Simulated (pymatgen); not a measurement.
# Eu₂SiO₅ in two crystal structures

Eu₂SiO₅ is shown here in two structures: orthorhombic Pnma with a = 10.654 Å, b = 3.746 Å and c = 10.980 Å, and monoclinic C2/c with a = 14.794 Å, b = 6.969 Å, c = 10.779 Å and β = 122.1°; both cells were computed by DFT. Both patterns are computed, not measured: kinematic X-ray intensities for Cu Kα radiation (1.5418 Å) from 1° to 30°, with the atoms at rest and neutral spherical atoms. Lines under 2 % of the strongest are left out.

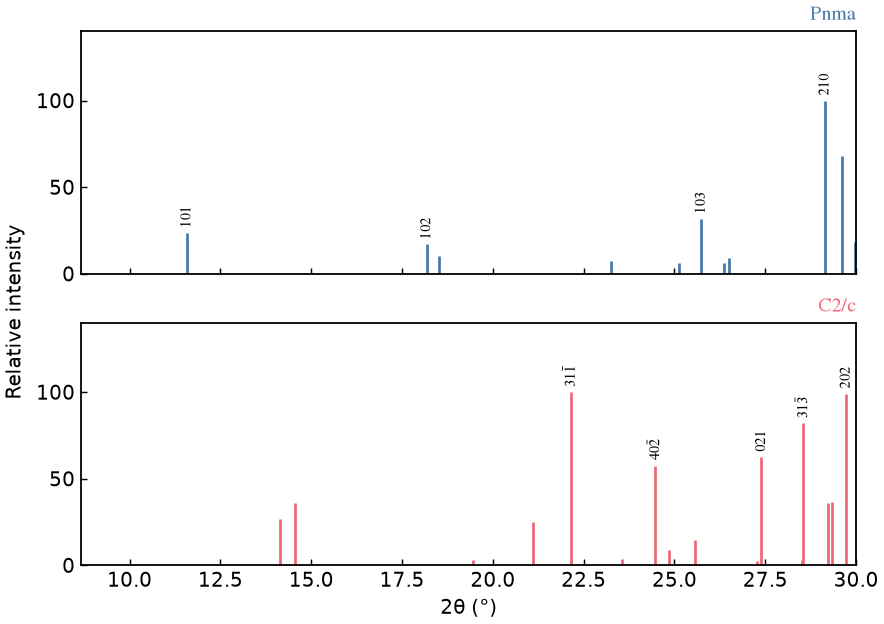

A line at 22.14° (100 %) points to C2/c: Pnma has none within 0.6° of it. The Pnma form takes 13.7 Å³ an atom, the C2/c form 14.7 Å³. The simulation doesn't tell which of the two is stable.

Run times and hardware (pymatgen, X-ray powder pattern, Eu2SiO5): 2 runs, 1.6 s each, on 1 thread of Arm Neoverse V1, shared host.
